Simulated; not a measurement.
# CaC₂ with displaced atoms: what is left of the bands

CaC₂ (space group P1̄) with its atoms displaced at random by 0.1 Å (root mean square). Each dot is a state of the changed cell, its area the share of a small-cell state at that wave vector; grey lines are the bands of the unchanged cell, joined by number, so that crossings can look like narrow gaps. Calculated with the LDA functional (a plane-wave cutoff of 420 eV and 4 × 4 × 4 k-points). Zero is the highest filled state on the path of each.

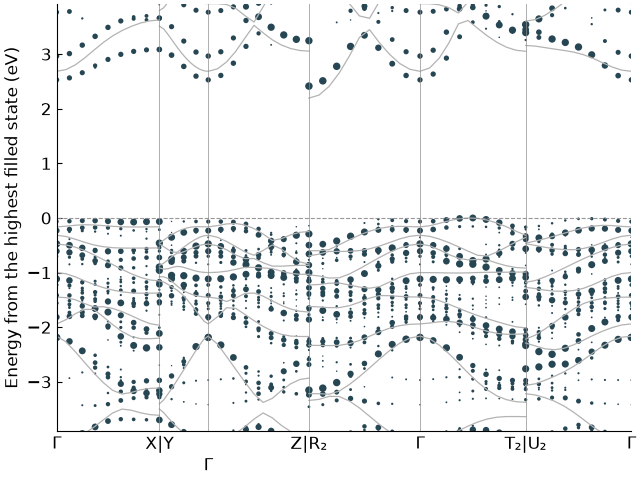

Below the highest filled state on the path, down to −3.9 eV, 23 % of the weight still sits in levels that hold at least 0.8 of a state (levels at one energy counted together); 45 % is spread over levels that hold less than half. So many levels share a small-cell state among them. In a supercell even a slight disorder does that, since it mixes the states that fold onto one energy. On this path the gap is 2.42 eV, against 2.19 eV in the unchanged cell. A real crystal averages over many such arrangements, which smooths the split levels into broad bands. The run says nothing on whether this crystal structure is the stable one. Spin–orbit coupling is left out.

What the underlying runs cost (LDA, CaC2, cutoff 420 eV), all on 2 threads of Arm Neoverse V2, shared host:

| run | atoms | k-mesh | dense mesh | wall time |
| --- | --- | --- | --- | --- |
| SCF, states at listed k-points and DOS | 24 | 4×4×4 | – | 3.1 min |
| SCF, bands and DOS | 6 | 8×8×4 | 12×12×6 | 27 s |
